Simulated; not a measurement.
# Run report: Ca2CO4, field-gradient calculation (part 1 of 2)

System: Ca2CO4 (Pnma, 28 atoms in the cell).
Method: DFT, PBE, plane-wave PAW, default files, scalar-relativistic, no spin polarisation.

It belongs to a series of runs on one base structure; here: cutoff 300 eV at the relaxed positions. Figures and captions count atoms from 1; the log counts them from 0 in places.

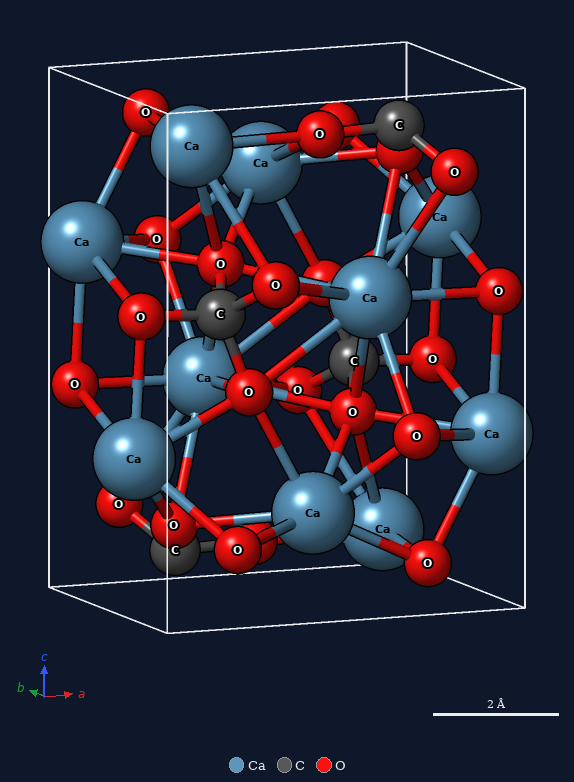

The input geometry (ball-and-stick view of the cell of the calculation, seen slightly off an axis).

The input:
```yaml
crystal:
  lattice:
    - [6.2609, 0.0, 0.0]
    - [0.0, 4.8594, 0.0]
    - [0.0, 0.0, 8.4881]
  atoms:
    - { symbol: Ca, position: [0.4897375921, 0.25, 0.1859403878] }
    - { symbol: Ca, position: [0.0102624079, 0.75, 0.6859403878] }
    - { symbol: Ca, position: [0.9897375921, 0.25, 0.3140596122] }
    - { symbol: Ca, position: [0.5102624079, 0.75, 0.8140596122] }
    - { symbol: Ca, position: [0.1501121243, 0.25, 0.9078651447] }
    - { symbol: Ca, position: [0.3498878757, 0.75, 0.4078651447] }
    - { symbol: Ca, position: [0.6501121243, 0.25, 0.5921348553] }
    - { symbol: Ca, position: [0.8498878757, 0.75, 0.0921348553] }
    - { symbol: C, position: [0.2302739912, 0.25, 0.5803272597] }
    - { symbol: C, position: [0.2697260088, 0.75, 0.0803272597] }
    - { symbol: C, position: [0.7302739912, 0.25, 0.9196727403] }
    - { symbol: C, position: [0.7697260088, 0.75, 0.4196727403] }
    - { symbol: O, position: [0.1910377402, 0.5178611836, 0.1528361848] }
    - { symbol: O, position: [0.3089622598, 0.4821388164, 0.6528361848] }
    - { symbol: O, position: [0.6910377402, 0.9821388164, 0.3471638152] }
    - { symbol: O, position: [0.8089622598, 0.0178611836, 0.8471638152] }
    - { symbol: O, position: [0.8089622598, 0.4821388164, 0.8471638152] }
    - { symbol: O, position: [0.6910377402, 0.5178611836, 0.3471638152] }
    - { symbol: O, position: [0.3089622598, 0.0178611836, 0.6528361848] }
    - { symbol: O, position: [0.1910377402, 0.9821388164, 0.1528361848] }
    - { symbol: O, position: [0.3112857846, 0.25, 0.4266197681] }
    - { symbol: O, position: [0.1887142154, 0.75, 0.9266197681] }
    - { symbol: O, position: [0.8112857846, 0.25, 0.0733802319] }
    - { symbol: O, position: [0.6887142154, 0.75, 0.5733802319] }
    - { symbol: O, position: [0.0101531701, 0.25, 0.5870616902] }
    - { symbol: O, position: [0.4898468299, 0.75, 0.0870616902] }
    - { symbol: O, position: [0.5101531701, 0.25, 0.9129383098] }
    - { symbol: O, position: [0.9898468299, 0.75, 0.4129383098] }
kpoints:
  mp_grid: { grid: [4, 4, 3] }
scf:
  occupations: { method: fermi_dirac, width: 0.02 }
hamiltonian:
  xc: pbe
  pseudopotentials: { kind: paw }
output:
  forces: true
  stress: true
  populations: true
  efg:
    quadrupole_moments_barn: { Ca: -0.0408, O: -0.02558 }
    contact_densities: true
basis:
  ecutwfc: 300
```

Hardware: 2 threads of Arm Neoverse V1, 112 GiB of memory available, shared host.

Launch command:
```bash
dft run input.yaml --threads 2 --pin off --max-ram 5120MiB --backend cpu --events-out ev --progress --plain --runs-dir out
```

Output:
```
Warning: basis.ecutwfc = 300 eV is below the records' recommended 420 eV, and the density's cutoff is lower with it unless basis.ecutrho_ratio is high enough to keep the records' density cutoff: compare with a run at a higher cutoff
Engine: dft, aarch64-unknown-linux-gnu
Pseudopotentials: kind: paw
Pseudopotential: Ca, paw, valence charge 10, recommended cutoff 420 eV (normal), Ca.paw
Pseudopotential: C, paw, valence charge 4, recommended cutoff 420 eV (normal), C.paw
Pseudopotential: O, paw, valence charge 6, recommended cutoff 420 eV (normal), O.paw
Functional definition: PBE
  parameter kappa = 0.804
  parameter beta = 0.06672455060314922
  exchange = pbe_x(kappa = kappa, mu = beta*pi^2/3)
  correlation = pbe_c(beta = beta)
Crystal: 28 atoms, lattice volume = 258.244 Å³
Basis set: ecut = 300 eV, 3059 PW (Γ), exchange–correlation on 72×60×96 points (8 copies of the dense FFT grid, shifted against one another)
Bands: 124, of which v1, the nominal top of the filled ones, is band 96 counted from 1 (95 counted from 0)
Symmetry: 8 space group operations
Space group: Pnma (ITA 62), of the structure as read, at distance tolerance 6.4e-5 Å
k-points: 18 of 48
Non-local potential: Ca, projectors of the file, l = 0: 3, l = 1: 2, l = 2: 2
Non-local potential: C, projectors of the file, l = 0: 2, l = 1: 2, l = 2: 1
Non-local potential: O, projectors of the file, l = 0: 2, l = 1: 2, l = 2: 1
PAW form: soft (Blöchl's): semilocal exchange-correlation on the pseudo side does not see the compensation charge
PAW one-centre angular grid: Ca, 110 points (default); XC on 64 Gauss nodes
PAW one-centre angular grid: C, 110 points (default); XC on 64 Gauss nodes
PAW one-centre angular grid: O, 110 points (default); XC on 64 Gauss nodes
Initial density: superposition of atomic densities (neutral atoms: chi_scale 0, normalization atom), corrected by the library's trained network
Initial wavefunctions: pseudopotential atomic-orbital guess
Functional: x = pbe(κ = 0.804, μ = 0.2195149727645171), c = pbe(β = 0.06672455060314922)
SCF iter   1: F=—  HF=-24633.136223 eV  |F-HF|=—  |Δ(HF+E_count)|=         —  Δρ=2.04e-2  dr2=2.66e-1  ethr=1.77e-3  ⟨swp⟩=10.2  Hψ=10952  notcnv=0  defer=72
preconditioner: auto → Resta (q_TF=auto, 2.597 Å⁻¹)  ε∞=3.9  [insulator: Δε(μ)=5.520 eV  Ē_g=18.023 eV  σ=0.020 eV  W_gap=1.00  n_scr=78 (ndim 8)  ℏωp=30.7 eV  f_vac=0.000  D(μ)=0.00/eV (n_scr^D=0)  ε∞_Penn≈3.9]
SCF iter   2: F=—  HF=-24633.123583 eV  |F-HF|=—  |Δ(HF+E_count)|=   1.26e-2  Δρ=8.57e-3  dr2=4.43e-2  ethr=1.39e-4  ⟨swp⟩=2.0  Hψ=3811  notcnv=0  defer=386
SCF iter   3: F=—  HF=-24633.141669 eV  |F-HF|=—  |Δ(HF+E_count)|=   1.81e-2  Δρ=3.28e-3  dr2=5.86e-3  ethr=2.31e-5  ⟨swp⟩=2.0  Hψ=3547  notcnv=0  defer=386
SCF iter   4: F=—  HF=-24633.145380 eV  |F-HF|=—  |Δ(HF+E_count)|=   3.71e-3  Δρ=2.69e-4  dr2=1.31e-4  ethr=3.05e-6  ⟨swp⟩=2.0  Hψ=2777  notcnv=0  defer=386
SCF iter   5: F=—  HF=-24633.145407 eV  |F-HF|=—  |Δ(HF+E_count)|=   2.70e-5  Δρ=8.15e-5  dr2=1.72e-5  ethr=6.82e-8  ⟨swp⟩=2.0  Hψ=3430  notcnv=0  defer=386
SCF iter   6: F=—  HF=-24633.144168 eV  |F-HF|=—  |Δ(HF+E_count)|=   1.24e-3  Δρ=5.57e-5  dr2=5.66e-6  ethr=8.97e-9  ⟨swp⟩=3.0  Hψ=4074  notcnv=0  defer=386
SCF iter   7: F=—  HF=-24633.144168 eV  |F-HF|=—  |Δ(HF+E_count)|=   1.85e-7  Δρ=1.16e-5  dr2=2.61e-7  ethr=2.95e-9  ⟨swp⟩=2.0  Hψ=2857  notcnv=0  defer=386
SCF iter   8: F=-24633.144169 eV  HF=-24633.144169 eV  |F-HF|=1.14e-8  |Δ(HF+E_count)|=   9.72e-8  Δρ=3.36e-6  dr2=2.05e-8  ethr=5.21e-11  ⟨swp⟩=12.3  Hψ=11203  notcnv=0
SCF 1 converged in 8 iterations: F = -24633.144169 eV  dr2 = 2.05e-8
  greatest PAW one-centre occupation: 0.995 electrons in one spin orbital (limit 2), on the Ca atom at site 3 (counted from 0), in its partial waves of l = 0
SCF converged after 8 iterations
Free energy (F): -24633.144169 eV
Harris-Foulkes:  -24633.144169 eV  (|F-HF|=1.14e-8)
Internal energy: -24633.144169 eV  (E = F + TS)
E sigma→0 (E₀):  -24633.144169 eV
Fermi energy:    13.047439 eV
--- Per-component energies (eV) ---
  E_band       = -503.384899
  E_kinetic    = 5541.506401
  E_local      = -9035.852587  (includes V_loc(G=0)·N_el)
  E_nonlocal   = 1339.512950
  E_hartree    = 2970.514695
  E_xc         = -2518.482350
  E_vxc        = -3178.854873  (∫ρ·V_xc dr)
  E_paw        = -9788.193332  (= ΣΔE_a)
  E_vpaw       = -1110.887454  (= ΣTr[D̂ρ^β])
  E_aug_tail   = 0.160136  (compensation charges beyond the density's cutoff)
  E_ewald      = -13142.310080
  E_smearing   = -0.000000  (= −TS)
  E_closure    = -0.000000  (closes the sum)
  Σ components = -24633.144169   (vs F -24633.144169, Δ=0.00e0)
--- Forces (eV/Å), atoms counted from 1 ---
  atom   1  Ca     0.00256449     0.00000000     0.00838308
  atom   2  Ca    -0.00256449     0.00000000     0.00838308
  atom   3  Ca     0.00256449     0.00000000    -0.00838308
  atom   4  Ca    -0.00256449     0.00000000    -0.00838308
  atom   5  Ca    -0.03433716    -0.00000000     0.00779131
  atom   6  Ca     0.03433716    -0.00000000     0.00779131
  atom   7  Ca    -0.03433716     0.00000000    -0.00779131
  atom   8  Ca     0.03433716     0.00000000    -0.00779131
  atom   9  C     -0.00975672     0.00000000    -0.02738642
  atom  10  C      0.00975672    -0.00000000    -0.02738642
  atom  11  C     -0.00975672     0.00000000     0.02738642
  atom  12  C      0.00975672     0.00000000     0.02738642
  atom  13  O     -0.15495190    -0.30538145     0.17331381
  atom  14  O      0.15495190     0.30538145     0.17331381
  atom  15  O     -0.15495190     0.30538145    -0.17331381
  atom  16  O      0.15495190    -0.30538145    -0.17331381
  atom  17  O      0.15495190     0.30538145    -0.17331381
  atom  18  O     -0.15495190    -0.30538145    -0.17331381
  atom  19  O      0.15495190    -0.30538145     0.17331381
  atom  20  O     -0.15495190     0.30538145     0.17331381
  atom  21  O      0.16586657     0.00000000    -0.31828151
  atom  22  O     -0.16586657    -0.00000000    -0.31828151
  atom  23  O      0.16586657    -0.00000000     0.31828151
  atom  24  O     -0.16586657     0.00000000     0.31828151
  atom  25  O     -0.37835022     0.00000000     0.06404800
  atom  26  O      0.37835022     0.00000000     0.06404800
  atom  27  O     -0.37835022     0.00000000    -0.06404800
  atom  28  O      0.37835022     0.00000000    -0.06404800
  max |Σ_I F_I| component: 1.11e-16 eV/Å
--- Stress (GPa, compression-positive) ---
       25.089455       0.000000       0.000000
        0.000000      24.887096       0.000000
        0.000000       0.000000      25.167438
  P = ⅓ Tr σ = 25.0480 GPa (250.480 kbar)
--- PAW observables at the nuclei: V_zz in 10²¹ V/m², potentials from the cell's mean, atoms counted from 1 ---
  atom   1  Ca V_zz =    -2.999754   η = 0.6253   by run symmetry: allowed   C_q = +2.9594 MHz
            electrostatic potential = -2219.966335 V   contact ρ = 41253.330093 e/Å³
  atom   2  Ca V_zz =    -2.999754   η = 0.6253   by run symmetry: allowed   C_q = +2.9594 MHz
            electrostatic potential = -2219.966335 V   contact ρ = 41253.330093 e/Å³
  atom   3  Ca V_zz =    -2.999754   η = 0.6253   by run symmetry: allowed   C_q = +2.9594 MHz
            electrostatic potential = -2219.966335 V   contact ρ = 41253.330093 e/Å³
  atom   4  Ca V_zz =    -2.999754   η = 0.6253   by run symmetry: allowed   C_q = +2.9594 MHz
            electrostatic potential = -2219.966335 V   contact ρ = 41253.330093 e/Å³
  atom   5  Ca V_zz =    +2.001023   η = 0.2185   by run symmetry: allowed   C_q = -1.9741 MHz
            electrostatic potential = -2218.845162 V   contact ρ = 41252.646732 e/Å³
  atom   6  Ca V_zz =    +2.001023   η = 0.2185   by run symmetry: allowed   C_q = -1.9741 MHz
            electrostatic potential = -2218.845162 V   contact ρ = 41252.646732 e/Å³
  atom   7  Ca V_zz =    +2.001023   η = 0.2185   by run symmetry: allowed   C_q = -1.9741 MHz
            electrostatic potential = -2218.845162 V   contact ρ = 41252.646732 e/Å³
  atom   8  Ca V_zz =    +2.001023   η = 0.2185   by run symmetry: allowed   C_q = -1.9741 MHz
            electrostatic potential = -2218.845162 V   contact ρ = 41252.646732 e/Å³
  atom   9  C  V_zz =    +0.221564   η = 0.0929   by run symmetry: allowed
            electrostatic potential = -413.340750 V   contact ρ = 866.074671 e/Å³
  atom  10  C  V_zz =    +0.221564   η = 0.0929   by run symmetry: allowed
            electrostatic potential = -413.340750 V   contact ρ = 866.074671 e/Å³
  atom  11  C  V_zz =    +0.221564   η = 0.0929   by run symmetry: allowed
            electrostatic potential = -413.340750 V   contact ρ = 866.074671 e/Å³
  atom  12  C  V_zz =    +0.221564   η = 0.0929   by run symmetry: allowed
            electrostatic potential = -413.340750 V   contact ρ = 866.074671 e/Å³
  atom  13  O  V_zz =   +12.053809   η = 0.0636   by run symmetry: allowed   C_q = -7.4555 MHz
            electrostatic potential = -625.226660 V   contact ρ = 2156.303739 e/Å³
  atom  14  O  V_zz =   +12.053809   η = 0.0636   by run symmetry: allowed   C_q = -7.4555 MHz
            electrostatic potential = -625.226660 V   contact ρ = 2156.303739 e/Å³
  atom  15  O  V_zz =   +12.053809   η = 0.0636   by run symmetry: allowed   C_q = -7.4555 MHz
            electrostatic potential = -625.226660 V   contact ρ = 2156.303739 e/Å³
  atom  16  O  V_zz =   +12.053809   η = 0.0636   by run symmetry: allowed   C_q = -7.4555 MHz
            electrostatic potential = -625.226660 V   contact ρ = 2156.303739 e/Å³
  atom  17  O  V_zz =   +12.053809   η = 0.0636   by run symmetry: allowed   C_q = -7.4555 MHz
            electrostatic potential = -625.226660 V   contact ρ = 2156.303739 e/Å³
  atom  18  O  V_zz =   +12.053809   η = 0.0636   by run symmetry: allowed   C_q = -7.4555 MHz
            electrostatic potential = -625.226660 V   contact ρ = 2156.303739 e/Å³
  atom  19  O  V_zz =   +12.053809   η = 0.0636   by run symmetry: allowed   C_q = -7.4555 MHz
            electrostatic potential = -625.226660 V   contact ρ = 2156.303739 e/Å³
  atom  20  O  V_zz =   +12.053809   η = 0.0636   by run symmetry: allowed   C_q = -7.4555 MHz
            electrostatic potential = -625.226660 V   contact ρ = 2156.303739 e/Å³
  atom  21  O  V_zz =   +12.469617   η = 0.0571   by run symmetry: allowed   C_q = -7.7127 MHz
            electrostatic potential = -625.167967 V   contact ρ = 2156.285525 e/Å³
  atom  22  O  V_zz =   +12.469617   η = 0.0571   by run symmetry: allowed   C_q = -7.7127 MHz
            electrostatic potential = -625.167967 V   contact ρ = 2156.285525 e/Å³
  atom  23  O  V_zz =   +12.469617   η = 0.0571   by run symmetry: allowed   C_q = -7.7127 MHz
```

Time and hardware: the run behind this (28 atoms in its input) needed 27 s (wall time) on 2 threads of Arm Neoverse V1. The machine was shared, so the time is rough. The program was a development build.
